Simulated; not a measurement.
**Do the potentials matter for GW? H2CClF (P2_1) at Γ**

Aim: G0W0 levels of H2CClF (P2_1) at Γ with PAW set soft_1, hard PAW, norm-conserving and all-electron data.

Main program and level: unnamed code; G0W0 on PBE, plane waves, several kinds of atomic data.

**1. Starting point**

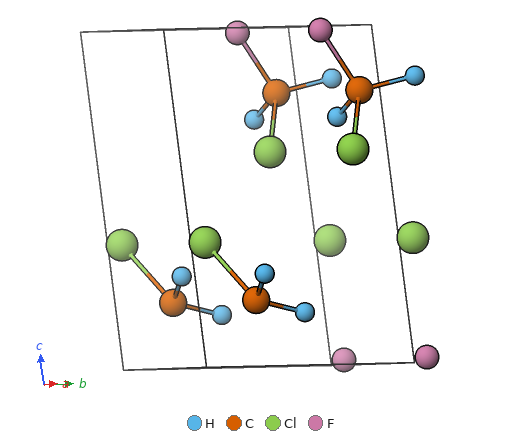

The cell as given, slightly off an axis (hydrogen blue, carbon orange, chlorine green, fluorine pink). 2×1×1 cells are drawn. Bonds to atoms that aren't drawn are left out. Some periodic images of atoms are drawn too.

Geometry: measured cell, ions relaxed with PBE. The runs that relaxed it are not among those shown.

**2. PAW set soft_1 data**

Now the one-shot GW correction: screening in the RPA, then the self-energy of the levels asked for. This step takes PAW set soft_1 files.

This step: G0W0 on PBE, plane waves, PAW; PAW set soft_1.

File input.yaml:

```yaml
crystal:
  lattice:
    - [5.0206, 0.0, 0.0]
    - [0.0, 4.1477, 0.0]
    - [-2.1143188253, 0.0, 6.4288463713]
  atoms:
    - { symbol: H, position: [0.2852960594, 0.3914791351, 0.1553943381] }
    - { symbol: H, position: [0.7147039406, 0.8914791351, 0.8446056619] }
    - { symbol: H, position: [0.5707653094, 0.1078566959, 0.2708502709] }
    - { symbol: H, position: [0.4292346906, 0.6078566959, 0.7291497291] }
    - { symbol: C, position: [0.3460283809, 0.1408088981, 0.1943138297] }
    - { symbol: C, position: [0.6539716191, 0.6408088981, 0.8056861703] }
    - { symbol: Cl, position: [0.1663619786, 0.0024810456, 0.3682784982] }
    - { symbol: Cl, position: [0.8336380214, 0.5024810456, 0.6317215018] }
    - { symbol: F, position: [0.264389849, 0.9578742253, 0.0148699962] }
    - { symbol: F, position: [0.735610151, 0.4578742253, 0.9851300038] }
kpoints:
  mp_grid: { grid: [2, 2, 2] }
hamiltonian:
  xc: pbe
  pseudopotentials: { kind: paw, paw: { folder: soft_1 } }
scf:
  occupations: { method: fixed }
gw:
  n_empty_bands: 558
  ecut_chi: 150.0
  qp_bands: [v6, c3]
  qp_kpoints: [[0, 0, 0]]
  screening: { model: contour_deformation }
```

Launch:

```console
$ dft run input.yaml --threads 2 --pin off --max-ram 73728MiB --backend cuda --events-out ev --progress --plain --runs-dir out --devices 1 --max-vram 13GiB
```

Numbers of over 12 decimals in the logs are rounded to 6 here.

The program printed:

```text
GPUs: using 1 of 1 available (devices: 1).
Engine: dft, x86_64-unknown-linux-gnu
Pseudopotentials: kind: paw
Pseudopotential: H, paw, valence charge 1, recommended cutoff 420 eV (normal), soft_1/H.paw
Pseudopotential: C, paw, valence charge 4, recommended cutoff 420 eV (normal), soft_1/C.paw
Pseudopotential: Cl, paw, valence charge 7, recommended cutoff 420 eV (normal), soft_1/Cl.paw
Pseudopotential: F, paw, valence charge 7, recommended cutoff 420 eV (normal), soft_1/F.paw
Functional definition: PBE
  parameter kappa = 0.804
  parameter beta = 0.066725
  exchange = pbe_x(kappa = kappa, mu = beta*pi^2/3)
  correlation = pbe_c(beta = beta)
device memory: the entry about to start is reckoned to put 1.1 GiB on a device that reports 47.1 GiB free (of which the cap on the GPU budget leaves the run 13.0 GiB)
GPU FFT provider: cuFFT
GPU libraries: cuBLAS 13.8.2, cuFFT 12.4.0, cuSOLVER 12.3.4
Crystal: 10 atoms, lattice volume = 133.874 Å³
Basis set: ecut = 420 eV, 2603 PW (Γ)
Bands: 30, of which v1, the nominal top of the filled ones, is band 20 counted from 1 (19 counted from 0)
Symmetry: 2 space group operations
Space group: P21 (ITA 4), of the structure as read, at distance tolerance 5.1e-5 Å
k-points: 8
Non-local potential: H, projectors of the file, l = 0: 2, l = 1: 1
Non-local potential: C, projectors of the file, l = 0: 2, l = 1: 2, l = 2: 1
Non-local potential: Cl, projectors of the file, l = 0: 2, l = 1: 2, l = 2: 1
Non-local potential: F, projectors of the file, l = 0: 2, l = 1: 2, l = 2: 1
PAW form: soft (Blöchl's): semilocal exchange-correlation on the pseudo side does not see the compensation charge
PAW one-centre angular grid: H, 110 points (default); XC on 64 Gauss nodes
PAW one-centre angular grid: C, 110 points (default); XC on 64 Gauss nodes
PAW one-centre angular grid: Cl, 110 points (default); XC on 64 Gauss nodes
PAW one-centre angular grid: F, 110 points (default); XC on 64 Gauss nodes
Initial density: superposition of atomic densities (chi_scale 0.1, normalization cell, long waves kept (reshape's long-wave potential 0.59 eV rms))
Initial wavefunctions: pseudopotential atomic-orbital guess
GPU buffer pool allocated for 51840 grid points (all kernels)
GPU transforms: local potential and band sums: pruned to the plane-wave sphere, on 36×27×45
Functional: x = pbe(κ = 0.804, μ = 0.219515), c = pbe(β = 0.066725)
SCF iter   1: F=—  HF=-4347.516070 eV  |F-HF|=—  |Δ(HF+E_count)|=         —  Δρ=1.23e-1  dr2=1.89e1  ethr=3.10e-3  ⟨swp⟩=5.1  Hψ=1009  notcnv=0  defer=63
preconditioner: auto → Resta (q_TF=auto, 2.231 Å⁻¹)  ε∞=3.0  [insulator: Δε(μ)=4.340 eV  Ē_g=13.532 eV  n_scr=26 (ndim 8)  ℏωp=19.3 eV  f_vac=0.036  ε∞_Penn≈3.0]
SCF iter   2: F=—  HF=-4342.652569 eV  |F-HF|=—  |Δ(HF+E_count)|=    4.86e0  Δρ=6.18e-2  dr2=2.83e0  ethr=3.10e-3  ⟨swp⟩=3.0  Hψ=536  notcnv=0  defer=63
SCF iter   3: F=—  HF=-4341.814436 eV  |F-HF|=—  |Δ(HF+E_count)|=   8.38e-1  Δρ=2.24e-2  dr2=6.16e-1  ethr=3.10e-3  ⟨swp⟩=2.0  Hψ=483  notcnv=0  defer=50
SCF iter   4: F=—  HF=-4341.596073 eV  |F-HF|=—  |Δ(HF+E_count)|=   2.18e-1  Δρ=3.81e-3  dr2=1.85e-2  ethr=1.54e-3  ⟨swp⟩=2.5  Hψ=405  notcnv=0  defer=64
SCF iter   5: F=—  HF=-4341.600471 eV  |F-HF|=—  |Δ(HF+E_count)|=   4.40e-3  Δρ=1.47e-3  dr2=2.73e-3  ethr=4.63e-5  ⟨swp⟩=2.4  Hψ=380  notcnv=0  defer=64
SCF iter   6: F=—  HF=-4341.601954 eV  |F-HF|=—  |Δ(HF+E_count)|=   1.48e-3  Δρ=3.67e-4  dr2=1.85e-4  ethr=6.83e-6  ⟨swp⟩=2.6  Hψ=349  notcnv=0  defer=64
SCF iter   7: F=—  HF=-4341.602016 eV  |F-HF|=—  |Δ(HF+E_count)|=   6.21e-5  Δρ=8.11e-5  dr2=8.15e-6  ethr=4.62e-7  ⟨swp⟩=2.5  Hψ=344  notcnv=0  defer=64
SCF iter   8: F=—  HF=-4341.602030 eV  |F-HF|=—  |Δ(HF+E_count)|=   1.38e-5  Δρ=1.58e-5  dr2=3.77e-7  ethr=2.04e-8  ⟨swp⟩=2.0  Hψ=354  notcnv=0  defer=52
SCF iter   9: F=-4341.602031 eV  HF=-4341.602030 eV  |F-HF|=2.30e-8  |Δ(HF+E_count)|=   6.45e-7  Δρ=3.01e-6  dr2=1.42e-8  ethr=2.50e-10  ⟨swp⟩=12.9  Hψ=1397  notcnv=0
SCF 1 converged in 9 iterations: F = -4341.602031 eV  dr2 = 1.42e-8
[...]
device memory: the entry about to start is reckoned to put 1.4 GiB on a device that reports 47.1 GiB free (of which the cap on the GPU budget leaves the run 13.0 GiB)
NSCF: frozen V_eff on 8 k-points
[...]
device memory: the entry about to start is reckoned to put 3.6 GiB on a device that reports 47.2 GiB free (of which the cap on the GPU budget leaves the run 13.0 GiB)
NSCF: frozen V_eff on 8 k-points
G₀W₀ screening: q 1/8
[... further progress lines ...]
device memory: the entry about to start is reckoned to put 0.4 GiB on a device that reports 47.0 GiB free (of which the cap on the GPU budget leaves the run 13.0 GiB)
NSCF: frozen V_eff on 1 k-points
device memory: the entry about to start is reckoned to put 0.5 GiB on a device that reports 47.0 GiB free (of which the cap on the GPU budget leaves the run 13.0 GiB)
NSCF: frozen V_eff on 1 k-points
SCF converged after 9 iterations
Free energy (F): -4341.602031 eV
Harris-Foulkes:  -4341.602030 eV  (|F-HF|=2.30e-8)
Internal energy: -4341.602031 eV  (E = F + TS)
E sigma→0 (E₀):  -4341.602031 eV
Fermi energy:    -0.640337 eV
--- Per-component energies (eV) ---
  E_band       = -302.491614
  E_kinetic    = 926.915818
  E_local      = -2731.538767  (includes V_loc(G=0)·N_el)
  E_nonlocal   = 286.054427
  E_hartree    = 986.888562
  E_xc         = -495.786323
  E_vxc        = -588.395016  (∫ρ·V_xc dr)
  E_paw        = -1929.954802  (= ΣΔE_a)
  E_vpaw       = -169.303313  (= ΣTr[D̂ρ^β])
  E_aug_tail   = -0.002854  (compensation charges beyond the density's cutoff)
  E_ewald      = -1384.178092
  E_smearing   = -0.000000  (= −TS)
  E_closure    = 0.000000  (closes the sum)
  Σ components = -4341.602031   (vs F -4341.602031, Δ=0.00e0)
--- Band table (eV; the first three rows and the last of 8) ---
  k-point 0: bands = [... 16 lower, -1.4022, -1.3762, -1.3556, -0.8882, 5.7093, 5.9487, 6.4458, 7.5745, ... 6 higher]
  k-point 1: bands = [... 16 lower, -1.5423, -1.2635, -1.2489, -0.9200, 5.7805, 5.8070, 6.6992, 7.0118, ... 6 higher]
  k-point 2: bands = [... 16 lower, -1.4568, -1.4568, -0.9693, -0.9693, 5.7940, 5.7940, 7.3133, 7.3133, ... 6 higher]
  k-point 7: bands = [... 16 lower, -1.4111, -1.4111, -0.6462, -0.6462, 5.8894, 5.8894, 7.1799, 7.1799, ... 6 higher]
--- G₀W₀: contour deformation, 6 samples at zero and on the imaginary axis and 1 off it, 8 q-points, 558 empty bands' worth ---
  eigenvalues of the whole cell's RPA ε∞ on this k-mesh (on a slab, of 1 + 4πα/V) = 2.0111, 2.0305, 2.3589; static W/v taken at q = 0 is 0.473516
    ik  band        ε_KS         Σx   Σc(E_QP)       V_xc       Z   E_QP_lin       E_QP  E_QP is
     0    15     -2.6282   -27.4368     4.6055   -20.3953  0.7955    -5.1404    -5.0643  root
     0    16     -2.5578   -27.4020     4.2785   -20.7933  0.7995    -4.9505    -4.8879  root
     0    17     -1.4022   -21.4781     2.5917   -16.5976  0.8113    -3.7476    -3.6910  root
     0    18     -1.3762   -21.8463     2.6724   -16.9210  0.8088    -3.6846    -3.6292  root
     0    19     -1.3556   -20.8998     2.5576   -16.0138  0.8100    -3.7462    -3.6840  root
     0    20     -0.8882   -21.2600     2.4323   -16.5462  0.8133    -3.2235    -3.1696  root
     0    21      5.7093    -8.7240    -3.8633   -14.4247  0.8342     7.5733     7.5468  root
     0    22      5.9487    -8.8460    -3.9721   -14.6993  0.8311     7.8593     7.8299  root
     0    23      6.4458    -5.9813    -3.4936   -10.7073  0.8577     7.6887     7.6781  root
```

It took 8.6 s on 1 × NVIDIA H100 80GB HBM3 (shared by 6 runs) with 2 threads of AMD EPYC 7R13 (Zen 3), shared host; peak memory 1.4 GiB.

Numbers from this step:

```
bands summed                                 : 578
RPA ε∞ on this mesh (eigenvalues)            : 2.011, 2.031, 2.359
plane waves in the screening matrix          : 551
q-points in the mesh                         : 8
least direct G0W0 gap on the computed points : 10.72 eV
```

**3. Hard PAW data**

This step: G0W0 on PBE, plane waves, PAW.

Edit input.yaml of step 2 so:

```diff
@@ -20,3 +20,3 @@
   xc: pbe
-  pseudopotentials: { kind: paw, paw: { folder: soft_1 } }
+  pseudopotentials: { kind: paw, source: dft }
 scf:
```

The program printed:

```text
GPUs: using 1 of 1 available (devices: 1).
[...]
GPU FFT provider: cuFFT
GPU libraries: cuBLAS 13.8.2, cuFFT 12.4.0, cuSOLVER 12.3.4
Crystal: 10 atoms, lattice volume = 133.874 Å³
Basis set: ecut = 1050 eV, 10329 PW (Γ)
Bands: 30, of which v1, the nominal top of the filled ones, is band 20 counted from 1 (19 counted from 0)
[... 1 set-up line left out ...]
[...]
k-points: 8
[...]
GPU buffer pool allocated for 174960 grid points (all kernels)
[...]
SCF iter   1: F=—  HF=-4347.007070 eV  |F-HF|=—  |Δ(HF+E_count)|=         —  Δρ=1.23e-1  dr2=1.78e1  ethr=3.10e-3  ⟨swp⟩=5.2  Hψ=1198  notcnv=0  defer=53
[...]
SCF iter   9: F=-4341.324405 eV  HF=-4341.324405 eV  |F-HF|=1.79e-8  |Δ(HF+E_count)|=   8.76e-7  Δρ=6.21e-6  dr2=5.27e-8  ethr=2.50e-10  ⟨swp⟩=15.5  Hψ=1609  notcnv=0
SCF 1 converged in 9 iterations: F = -4341.324405 eV  dr2 = 5.27e-8
[...]
NSCF: frozen V_eff on 8 k-points
[...]
G₀W₀ screening: q 1/8
[... further progress lines ...]
[...]
SCF converged after 9 iterations
Free energy (F): -4341.324405 eV
[...]
Internal energy: -4341.324405 eV  (E = F + TS)
E sigma→0 (E₀):  -4341.324405 eV
Fermi energy:    -0.620365 eV
[...]
--- Band table (eV; the first three rows and the last of 8) ---
  k-point 0: bands = [... 16 lower, -1.3818, -1.3561, -1.3354, -0.8679, 5.7323, 5.9744, 6.4667, 7.6010, ... 6 higher]
  k-point 1: bands = [... 16 lower, -1.5218, -1.2438, -1.2288, -0.8996, 5.8061, 5.8279, 6.7229, 7.0377, ... 6 higher]
  k-point 2: bands = [... 16 lower, -1.4366, -1.4366, -0.9494, -0.9494, 5.8186, 5.8186, 7.3372, 7.3372, ... 6 higher]
  k-point 7: bands = [... 16 lower, -1.3910, -1.3910, -0.6262, -0.6262, 5.9146, 5.9146, 7.2034, 7.2034, ... 6 higher]
[...]
0    15     -2.6099   -27.4246     4.5795   -20.3824  0.7955    -5.1506    -5.0727  root
     0    16     -2.5402   -27.3899     4.2528   -20.7801  0.7995    -4.9613    -4.8972  root
     0    17     -1.3818   -21.4732     2.5904   -16.5930  0.8115    -3.7282    -3.6715  root
     0    18     -1.3561   -21.8277     2.6695   -16.9034  0.8090    -3.6665    -3.6109  root
     0    19     -1.3354   -20.9121     2.5614   -16.0248  0.8102    -3.7233    -3.6613  root
     0    20     -0.8679   -21.2566     2.4340   -16.5434  0.8135    -3.2008    -3.1471  root
     0    21      5.7323    -8.6957    -3.8667   -14.3924  0.8344     7.5886     7.5623  root
     0    22      5.9744    -8.8231    -3.9760   -14.6751  0.8312     7.8795     7.8503  root
     0    23      6.4667    -5.9657    -3.4964   -10.6942  0.8578     7.7094     7.6988  root
```

The job ended after 14 s (1 × NVIDIA H100 80GB HBM3 (shared by 6 runs) with 2 threads; peak memory 2.2 GiB).

Numbers from this step:

- bands summed: 578
- RPA ε∞ on this mesh (eigenvalues): 2.011, 2.030, 2.358
- plane waves in the screening matrix: 551
- q-points in the mesh: 8
- least direct G0W0 gap on the computed points: 10.71 eV

**4. Norm-conserving data**

This step: G0W0 on PBE, plane waves, norm-conserving pseudopotentials.

Edit input.yaml of step 3 so:

```diff
@@ -20,3 +20,3 @@
   xc: pbe
-  pseudopotentials: { kind: paw, source: dft }
+  pseudopotentials: { kind: nc }
 scf:
```

The program printed:

```text
GPUs: using 1 of 1 available (devices: 1).
[...]
GPU FFT provider: cuFFT
GPU libraries: cuBLAS 13.8.2, cuFFT 12.4.0, cuSOLVER 12.3.4
Crystal: 10 atoms, lattice volume = 133.874 Å³
Basis set: ecut = 1320 eV, 14585 PW (Γ)
Bands: 30, of which v1, the nominal top of the filled ones, is band 20 counted from 1 (19 counted from 0)
[... 1 set-up line left out ...]
[...]
k-points: 8
[...]
0    18     -1.3679   -21.9056     2.6809   -16.9738  0.8087    -3.6742    -3.6189  root
     0    19     -1.3470   -20.8559     2.5520   -15.9754  0.8102    -3.7378    -3.6755  root
     0    20     -0.8798   -21.2601     2.4335   -16.5462  0.8134    -3.2141    -3.1602  root
     0    21      5.7182    -8.7433    -3.8750   -14.4530  0.8339     7.5794     7.5529  root
     0    22      5.9450    -8.8570    -3.9768   -14.7090  0.8311     7.8494     7.8202  root
     0    23      6.4597    -5.9712    -3.4996   -10.7050  0.8577     7.7045     7.6939  root
[key lines of the parts left out:]
SCF converged after 9 iterations
Free energy (F): -2651.625884 eV
Fermi energy:    -0.630011 eV
```

The job ended after 14 s (1 × NVIDIA H100 80GB HBM3 (shared by 6 runs) with 2 threads; peak memory 2.5 GiB; 17 s of CPU time).

This step gave:

```yaml
bands_summed: 578
rpa_eps_infinity_on_this_mesh_eigenvalues: 2.011, 2.031, 2.360
plane_waves_in_the_screening_matrix: 551
least_direct_g0w0_gap_on_the_computed_points: 10.71 eV
```

**5. All-electron data**

This step: G0W0 on PBE, plane waves, all-electron datasets made for the crystal.

Edit input.yaml of step 4 so:

```diff
@@ -20,3 +20,3 @@
   xc: pbe
-  pseudopotentials: { kind: nc }
+  pseudopotentials: { kind: all_electron }
 scf:
```

The program printed:

```text
GPUs: using 1 of 1 available (devices: 1).
[...]
GPU FFT provider: cuFFT
GPU libraries: cuBLAS 13.8.2, cuFFT 12.4.0, cuSOLVER 12.3.4
Crystal: 10 atoms, lattice volume = 133.874 Å³
Basis set: ecut = 2700 eV, 42679 PW (Γ), exchange–correlation on 180×144×240 points (8 copies of the dense FFT grid, shifted against one another)
Bands: 44, of which v1, the nominal top of the filled ones, is band 34 counted from 1 (33 counted from 0)
[...]
0    32     -0.9584   -21.8114     2.6462   -16.8913  0.8097    -3.2891    -3.2323  root
     0    33     -0.9384   -20.9343     2.5435   -16.0472  0.8107    -3.3453    -3.2821  root
     0    34     -0.4710   -21.2578     2.4121   -16.5473  0.8141    -2.8243    -2.7694  root
     0    35      6.1319    -8.6821    -3.8784   -14.3762  0.8349     7.9734     7.9476  root
     0    36      6.3757    -8.8156    -3.9901   -14.6677  0.8317     8.2664     8.2377  root
     0    37      6.8643    -5.9663    -3.5031   -10.6941  0.8581     8.0994     8.0889  root
[key lines of the parts left out:]
SCF converged after 10 iterations
Free energy (F): -32691.369867 eV
Fermi energy:    -0.223702 eV
```

Run time: 40 s. Hardware: 1 × NVIDIA H100 80GB HBM3 (shared by 6 runs) with 2 threads; peak memory 5.6 GiB.

This step gave:

| Quantity | Value |
| --- | --- |
| bands summed | 592 |
| RPA ε∞ on this mesh (eigenvalues) | 2.011, 2.031, 2.358 |
| plane waves in the screening matrix | 551 |
| least direct G0W0 gap on the computed points | 10.72 eV |

**6. The levels at Γ**

PBE levels at Γ, in eV from the top filled level at Γ, which need not be the valence top:

```tsv
band	PAW set soft_1	hard PAW	norm-conserving	all-electron
v6	-1.740	-1.742	-1.723	-1.740
v5	-1.670	-1.672	-1.658	-1.670
v4	-0.514	-0.514	-0.515	-0.513
v3	-0.488	-0.488	-0.488	-0.487
v2	-0.467	-0.467	-0.467	-0.467
v1	0.000	0.000	0.000	0.000
c1	6.598	6.600	6.598	6.603
c2	6.837	6.842	6.825	6.847
c3	7.334	7.335	7.340	7.335
```

G0W0 levels at Γ, in eV from the top filled level at Γ, which need not be the valence top:

```tsv
band	PAW set soft_1	hard PAW	norm-conserving	all-electron
v6	-1.895	-1.926	-1.894	-1.906
v5	-1.718	-1.750	-1.729	-1.731
v4	-0.521	-0.524	-0.524	-0.522
v3	-0.460	-0.464	-0.459	-0.463
v2	-0.514	-0.514	-0.515	-0.513
v1	0.000	0.000	0.000	0.000
c1	10.716	10.709	10.713	10.717
c2	11.000	10.997	10.980	11.007
c3	10.848	10.846	10.854	10.858
```

Times are wall times on 1 × NVIDIA H100 80GB HBM3 (shared by 6 runs) with 2 threads of AMD EPYC 7R13 (Zen 3), shared host, good to a factor of about two.

```tsv
data	cutoff (eV)	plane waves	electrons	time	host memory (GiB)
PAW set soft_1	420	2603	40.0	8.6 s	1.4
hard PAW	1050	10329	40.0	14 s	2.2
norm-conserving	1320	14585	40.0	14 s	2.5
all-electron	2700	42679	68.0	40 s	5.6
```

**7. Outcome**

| Item | Value |
| --- | --- |
| PAW set soft_1 | direct gap at Γ 10.72 eV (start 6.60 eV) |
| hard PAW | direct gap at Γ 10.71 eV (start 6.60 eV) |
| norm-conserving | direct gap at Γ 10.71 eV (start 6.60 eV) |
| all-electron | direct gap at Γ 10.72 eV (start 6.60 eV) |
| settings | 2×2×2 mesh, 558 empty bands, screening to 150 eV |

In words: Against the all-electron run, the direct G0W0 gap at Γ differs by −0.001 eV (PAW set soft_1), −0.01 eV (hard PAW) and −0.004 eV (norm-conserving), and the starting gap by −0.01, −0.003 and −0.005 eV. The largest difference in any level is −0.03 eV, for c2 on norm-conserving data. All runs share mesh, empty bands and screening cutoff, which are modest; harder data converge more slowly in bands, so part of the differences is basis error.

[Paths, hosts, dates, memory and timing lines, banners, echoed tables and standing remarks are left out of the program output.]

[Logs are printed without paths, hosts, clocks, repeated set-up lines and the standing remarks that a program may print on its own settings, such as how far it seeks lower states.]

[Runs of the session that timed out or met a known fault of the program may be left out.]

[Cells called generated may have been cut or substituted from an entry of the Crystallography Open Database or the Materials Project.]

[Hosts, paths, dates, database ids (printed as entryN), source tags and the programs' standing remarks are cut or masked in the printed files.]
